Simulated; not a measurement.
# CoO: which magnetic order is lowest, part 2 of 2

Does CoO prefer parallel or opposed moments?

Plane-wave spin-polarised DFT; first run at r²SCAN with U = 2.27 eV on Co d; each input names its own settings.

So far, largest site moment (μB): step 2 (order 1, typed as ferro +) 2.63; step 3 (order 2, typed as antiferro q=(0,0,1/2) +−) 2.58.

In doubt: couplings from runs with rigid moments are approximate, which bears on exchange couplings and what follows from them.

## Step 4: Start 3: antiferro q=(1/2,1/2,1/2) +− (continued)

Level of this step: r²SCAN with U = 2.27 eV on Co d; plane-wave spin-polarised DFT, collinear, default PAW files, self-consistent single point.

Site moment by atom:

| atom | site moment (μB) |
| --- | --- |
| Co1 | 2.58 |
| Co2 | -2.58 |
| O3 | 0.00 |
| O4 | 0.00 |

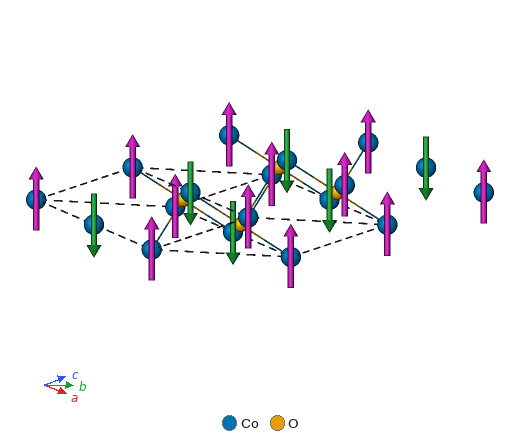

Site moment as arrows, the longest 2.58 μB. Up and down stand for the sign. Arrows give size and sign along the axis of quantisation, drawn up and down the page. The two directions have two colours. Bonds to atoms that aren't drawn are left out. 1×1×2 cells are drawn. Some periodic images of atoms are drawn too.

The run ends antiferromagnetic, with moments up to 2.58 μB, 4.45 meV an atom below the first run in free energy.

## Step 5: Start 4: antiferro q=(0,1/2,1/2) +−

A self-consistent run from these starting moments shows which magnetic state they lead to.

This order needs a doubled cell of 4 atoms.

This run holds the same structure in another cell (a 5.992 → 2.996 Å, b 5.180 → 5.992 Å, α 33.8 → 30.2°, β 30.2 → 55.1°, γ 30.2 → 60.3°).

File input.yaml:

```yaml
crystal:
  lattice:
    - [1.5054695445, 0.8691832468, 2.4399269062]
    - [-3.010939089, 1.7383664936, 4.8798538124]
    - [-1.5054695445, -0.8691832468, 4.8798538124]
  atoms:
    - { symbol: Co, position: [0.0, 0.0, 0.0], spin: 3.0 }
    - { symbol: Co, position: [0.0, 0.5, 0.0], spin: -3.0 }
    - { symbol: O, position: [0.5, 0.0, 0.5] }
    - { symbol: O, position: [0.5, 0.5, 0.5] }
magnetization:
  spin_polarized: true
kpoints:
  mp_grid: { grid: [12, 6, 12] }
hamiltonian:
  xc: r2scan
  hubbard: { sites: [{ species: Co, l: d, u_eff: 2.27 }] }
scf:
  occupations: { method: fermi_dirac, width: 0.1 }
  lower_state_search: "off"
checkpoint:
  write: ground.run
  compress: false
  write_wavefunctions: false
  write_every: 100000
```

Started as:

```sh
dft run input.yaml --threads 2 --pin off --max-ram 5120MiB --backend cpu --events-out ev --progress --plain --runs-dir out
```

Numbers of over 12 decimals in the logs are rounded to 6 here.

Log:

```text
[...]
Crystal: 4 atoms, lattice volume = 38.313 Å³
Basis set: ecut = 500 eV, 999 PW (Γ), FFT grids on a1, a2−a3, −a1+a3, exchange–correlation on 96×96×128 points (64 copies of the dense FFT grid, shifted against one another)
Bands: 32, of which v1, the nominal top of the filled ones, is band 23 counted from 1 (22 counted from 0)
Symmetry: 4 space group operations
[...]
Absolute magnetization: 5.3767 μB (∫|ρ↑−ρ↓|, with the PAW one-centre terms)
[...]
Per-site moments (μB) at R_I (Å): [(2.496761, 0.876039), (-2.496761, 0.876039), (-0.062788, 0.876039), (0.062788, 0.876039)]
Free energy (F): -11396.644770 eV
[...]
Internal energy: -11396.401591 eV  (E = F + TS)
E sigma→0 (E₀):  -11396.523181 eV
Entropy (-TS):   -0.243179 eV (-60.795 meV/atom)
Fermi energy:    13.347943 eV
[...]
Occupation matrices written to <dir>
[key lines of the parts left out:]
SCF converged after 26 iterations
Magnetization: 0.0000 μB (23.0000 up, 23.0000 down)
```

Wall time 41 s (2 threads of Arm Neoverse V2, shared host); peak memory 0.87 GiB; 81 s of CPU time.

The run ends antiferromagnetic, with moments up to 2.50 μB, 31.3 meV an atom above the first run in free energy.

## Step 6: Energies of the orders

Lowest of the starts tried; no proof of the ground state. Ranking, by row:

| typed order | final state | order kept | energy over the lowest (meV an atom) | energy (meV a magnetic atom) | largest moment (μB) | net moment (μB a cell) | atoms |
| --- | --- | --- | --- | --- | --- | --- | --- |
| antiferro q=(0,0,1/2) +- | antiferromagnetic | yes | 0 | 0 | 2.578 | 0 | 4 |
| antiferro q=(1/2,1/2,1/2) +- | antiferromagnetic | yes | 4.089 | 8.178 | 2.577 | 0 | 4 |
| ferro + | ferromagnetic | yes | 8.539 | 17.08 | 2.627 | 2.995 | 2 |
| antiferro q=(0,1/2,1/2) +- | antiferromagnetic | yes | 39.86 | 79.73 | 2.497 | 0 | 4 |

## Step 7: Check by the couplings

Couplings from a run on the lowest state (rigid moments), the nearest shells, then any above a tenth of the largest J:

| pair | distance (Å) | mean J (meV) | range within the shell (meV) |
| --- | --- | --- | --- |
| Co–Co | 3.00 | 3.57 | 0.52 |
| Co–Co | 3.01 | 2.26 | 0.62 |
| Co–Co | 4.25 | -6.06 | 0.056 |
| Co–Co | 5.18 | 0.100 | 0.16 |
| Co–Co | 5.21 | 0.0393 | 0.15 |
| Co–Co | 5.22 | 0.121 | 0.12 |
| Co–Co | 5.99 | 0.178 | 0.31 |
| Co–Co | 6.02 | 0.0701 | 0.33 |

With E = −Σ J e·e over ordered pairs, summed pair by pair out to 9.48 Å, the orders cost (meV a magnetic atom):

| typed order | self-consistent | from the couplings |
| --- | --- | --- |
| antiferro q=(0,0,1/2) +- | 0.0 | 0.0 |
| antiferro q=(1/2,1/2,1/2) +- | 8.2 | 7.6 |
| ferro + | 17.1 | 37.3 |
| antiferro q=(0,1/2,1/2) +- | 79.7 | 86.4 |

## Step 8: What came out

```yaml
lowest_state_found: antiferromagnetic (typed antiferro q=(0,0,1/2) +−)
largest_site_moment_in_that_state: 2.58 μB
net_moment_a_cell_in_that_state: 0 μB
next_state: antiferromagnetic, 8.18 meV a magnetic atom higher
```

Of the runs that finished, the antiferromagnetic state from the start «antiferro q=(0,0,1/2) +−» lies lowest, with moments up to 2.58 μB, 8.2 meV a magnetic atom below the next, another antiferromagnetic state. The moments on Co change by no more than 5 % between the orders, so they keep their size. A coupling run on the lowest state with moments reads a negative rotation (-2.0 meV a cell at q = (0.00, -0.50, 0.00) of its cell, a point of a coarse mesh), so another order, collinear or not, may lie lower; for orders in the ranking the self-consistent energies outweigh this reading. The couplings rank the orders as the self-consistent runs do; the largest miss is 20.3 meV, on an order at 17.1 meV. These are free energies at a smearing of 0.1 eV; extrapolated to zero width the step to the next state is 9.46 meV a magnetic atom.

What this leaves open: Only free energies at a smearing of 0.1 eV are compared; with states at the Fermi level the differences shift at zero width. Only 4 distinct collinear end states were compared; further patterns, canted and longer-period orders are not in the ranking. The cell is a computed entry of a database, at its computed volume; whether it is the phase that this substance takes at low temperature was not checked, so the results belong to this structure alone. The program's own search for lower states was off in the run that this rests on. This state has no gap, for one spin at least. Whether the real crystal is a metal was not checked: correlation or a distortion that this level or cell lacks can open a gap in such compounds, and a U can create order in a metal.

[Logs and program files are shortened in this print: banners, set-up blocks, solver, clock and traceback lines can be left out without a mark of their own.]

[Logs are printed without paths, hosts, clocks, repeated set-up lines and the standing remarks that a program may print on its own settings, such as how far it seeks lower states.]

[Hosts, paths, dates, database ids (printed as entryN), source tags and the programs' standing remarks are cut or masked in the printed files.]

[Where a cell is said to come from a database of computed structures, the database is the Materials Project.]
